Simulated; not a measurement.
# PbS (Cmc2_1): projected density of states, by script

Wanted for PbS (Cmc2_1): a projected density of states.

Program: the Python package of the program. Level of theory: DFT LDA, plane waves, PAW. These are calculated values, not measurements.

## Step 1: Starting point

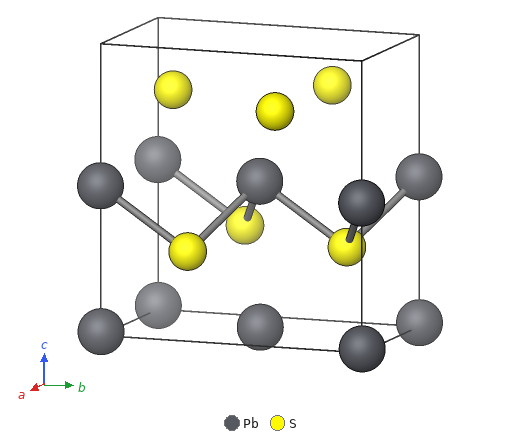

The structure that the script starts from, seen slightly off an axis (lead dark grey, sulfur yellow). The cell is the conventional one. Atoms on cell faces are repeated.

No structure file is read: the coordinates are typed or built in the script.

## Step 2: The code

Contents of pdos.py:

```python
"""Projected density of states of PbS."""

from dataclasses import dataclass
import logging
import sys
import warnings

import dft as az
import matplotlib.pyplot as plt
import numpy as np

logging.basicConfig(stream=sys.stdout, format="%(name)s: %(message)s")
log = logging.getLogger("pbs")
log.setLevel(logging.INFO)


@dataclass(frozen=True)
class RunConfig:
    scf_tol: float = 1e-07
    n_empty: int = 4
    filling: str = "fixed"
    k_density: float = 1.9


cfg = RunConfig()

warnings.simplefilter("ignore", az.DeckWarning)

lattice = az.Lattice.of(
    (2.05694, -3.56583, 0.0),
    (2.05694, 3.56583, 0.0),
    (0.0, 0.0, 7.55994),
)
sites = [
    ("Pb", (0.00103, 0.99897, 0.48673)),
    ("Pb", (0.99897, 0.00103, 0.98673)),
    ("S", (0.66715, 0.33285, 0.69247)),
    ("S", (0.33285, 0.66715, 0.19247)),
]
system = az.Crystal(lattice=lattice)
for symbol, position in sites:
    system = system.atom(symbol, position)

model = system.calculation()
model = model.scf(tolerance=cfg.scf_tol, extra_bands=cfg.n_empty)
model = model.basis(35 * az.Ry).occupations(cfg.filling)
model = model.kpoints(density=cfg.k_density)
model = model.functional(az.Functional.LDA)
model = model.density_of_states(projected=True, method="smearing", broadening_width=0.15, energy_step=0.1)
try:
    outcome = model.run(threads=1, pin="off")
except az.NonConvergedError as error:
    sys.exit(f"no convergence: {error}")
except az.RefusalError as error:
    sys.exit(f"input refused: {error}")
r = outcome.report

dos = outcome.density_of_states()
energy = np.asarray(dos.energies_ev) - dos.fermi_ev
curves = {}
for site in outcome.projected_density_of_states().sites:
    for shell in site.shells:
        weight = sum(np.sum(curve.g_bin_mean_per_ev, axis=0) for curve in shell.curves)
        name = f"{site.species} {shell.label}"
        curves[name] = curves.get(name, 0) + weight

window = (energy > -10) & (energy < 4)
fig, ax = plt.subplots(figsize=(5.5, 3.5))
for name, g in curves.items():
    if g[window].max() > 0.05:
        ax.plot(energy[window], g[window], label=name, lw=1)
        log.info(f"{name:8s} peak {g[window].max():7.3f} states/eV at {energy[window][g[window].argmax()]:6.2f} eV")
ax.set(xlabel="E - E_F (eV)", ylabel="states/eV")
ax.legend(fontsize=7)
fig.tight_layout()
fig.savefig("pdos.png", dpi=100)
```

## Step 3: The calls as engine input

The engine receives this input:

```yaml
crystal:
  lattice:
    - [2.05694, -3.56583, 0.0]
    - [2.05694, 3.56583, 0.0]
    - [0.0, 0.0, 7.55994]
  atoms:
    - { symbol: Pb, position: [0.00103, 0.99897, 0.48673] }
    - { symbol: Pb, position: [0.99897, 0.00103, 0.98673] }
    - { symbol: S, position: [0.66715, 0.33285, 0.69247] }
    - { symbol: S, position: [0.33285, 0.66715, 0.19247] }
basis:
  ecutwfc: 476.19925930478996
kpoints:
  mp_grid:
    kspacing: 0.5263157894736842
hamiltonian:
  xc: lda
scf:
  n_extra_bands: 4
  convergence:
    dr2_threshold: 1.0e-07
  occupations:
    method: fixed
output:
  dos:
    de: 0.1
    method:
      smearing:
        sigma: 0.15
    projected: true
```

## Step 4: Launch

On the command line:

```bash
> python pdos.py
```

Standard output:

```text
pbs: Pb 6S    peak   3.672 states/eV at  -7.97 eV
pbs: Pb 6P    peak   4.883 states/eV at   3.63 eV
pbs: S 3S     peak   0.519 states/eV at  -7.47 eV
pbs: S 3P     peak   4.770 states/eV at  -1.27 eV
```

Run time: 5.2 s. Hardware: 1 thread of Arm Neoverse V1, shared host; peak memory 0.41 GiB.

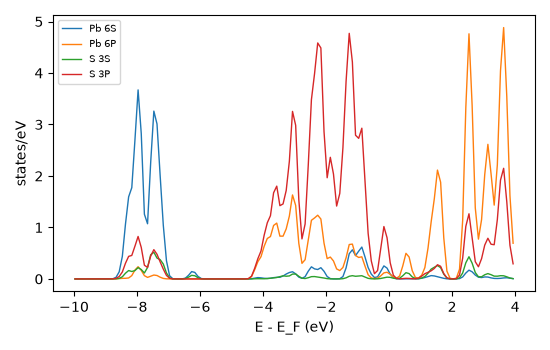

pdos.png, as the script drew it.

## Step 5: The run's own record

The report of the run holds:

```
                                                                  item         value
                                                     SCF cycles in all             6
                                                       k-points solved            14
                                                           plane waves          2649
                                                                 bands            24
                                                     valence electrons            40
                                                      free energy (eV)  -24945.52410
                                                      Fermi level (eV)         7.051
lowest empty less highest filled level on the mesh, by band count (eV)         0.565
```

## Step 6: The density of states that the run wrote

From dos.tsv among the run's results, states per cell in windows of 2 eV from the Fermi level (on a coarse mesh the curve is spiky, and it ends where the bands solved end):

```
from  to  states
 -10  -8    1.07
  -8  -6    2.92
  -6  -4    0.23
  -4  -2    6.69
  -2   0    5.01
   0   2    1.45
   2   4    6.47
```

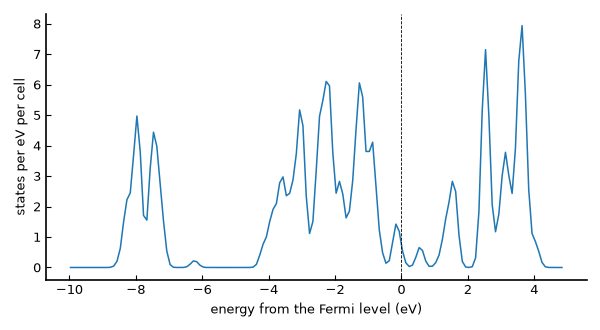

Density of states.

## Step 7: What came out

```
       quantity                                value
    free energy  -24945.5241 eV (-6236.3810 eV/atom)
gap on the mesh                              0.57 eV
```

In words: On the mesh the gap is 0.57 eV; the true edges may lie between its points. Gaps at this rung are as a rule too small against experiment. Spin-orbit coupling is left out, which matters for the heavy elements here. These settings explore the input space; cutoff and mesh may be short of convergence. Semilocal gaps usually lie well under measured ones. Within a few hundredths of an angstrom the cell has the higher group P6_3mc; the lower one is a small distortion. The crystal has a gap of about 0.57 eV on the mesh; any density of states at or just above the Fermi level is the tail of the broadening. Spin-orbit coupling, which matters for elements this heavy, is left out. This cell is a computed structure, which may not be the phase found in nature. Curves are summed over the cell's atoms. Only shells that the potentials hold have channels, so projections don't add up to the total, least of all where a shell is missing (p of most metals); heights and places of peaks move with the mesh. The computed bands are complete only to about 3.4 eV above the Fermi level; beyond that the density of states is undercounted.
